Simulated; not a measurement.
# Valence spectra of 1T-ZrS₂ monolayer stretched by 3 % from ultraviolet to X-rays

1T-ZrS₂ monolayer stretched by 3 %; a = 3.739 Å in the plane. Computed with PBEsol (a plane-wave cutoff of 420 eV and 12 × 12 × 1 k-points). Each shell's density of states is weighted with its atomic cross section and its angular factor (unpolarised light, analyser at 60°) and broadened (Gaussian of 0.3 eV, Lorentzian of 0.1 eV growing by 0.03 eV per eV of depth). Atoms further below the surface count less.

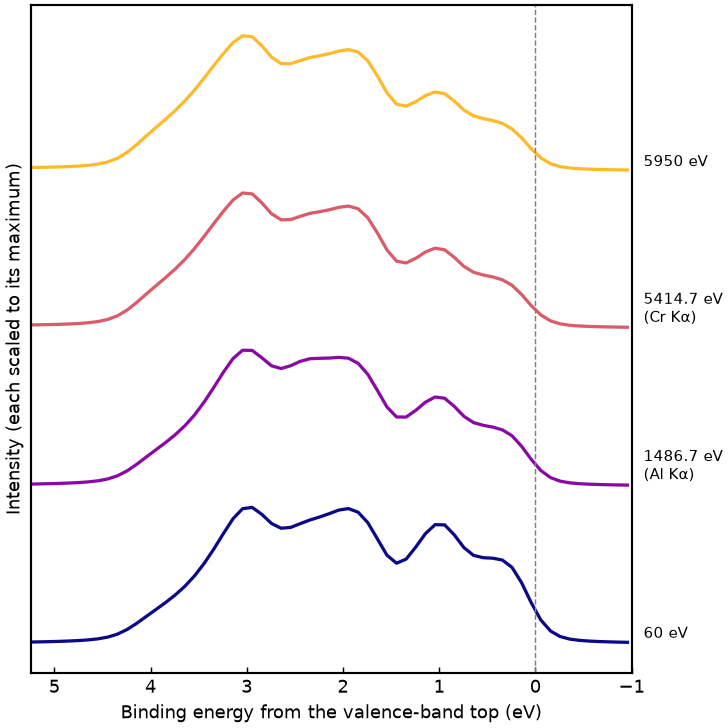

Shares of the plotted intensity:

| photon energy | S 3p (%) | Zr 4d (%) | S 3s (%) | Zr 5s (%) |
| --- | --- | --- | --- | --- |
| 60 eV | 88 | 9 | 3 | 0 |
| 1486.7 eV (Al Kα) | 59 | 33 | 6 | 1 |
| 5414.7 eV (Cr Kα) | 49 | 25 | 17 | 7 |
| 5950 eV | 47 | 24 | 18 | 8 |

S 3s gives 3 % of the plotted intensity at 60 eV and 18 % at 5950 eV. Other strong lines lie outside the plot: S 3s at 11.1 eV and Zr 4p at 26.7 eV.

The levels are Kohn–Sham ones, so measured peaks can lie elsewhere, and satellites and background are missing.

Measured cost: 2.8 s on 4 threads of Intel Xeon Platinum 8375C at 2.90GHz (Ice Lake), shared host (SCF, states at listed k-points and DOS, PBEsol, ZrS2, 3 atoms, k-mesh 12×12×1, cutoff 420 eV).
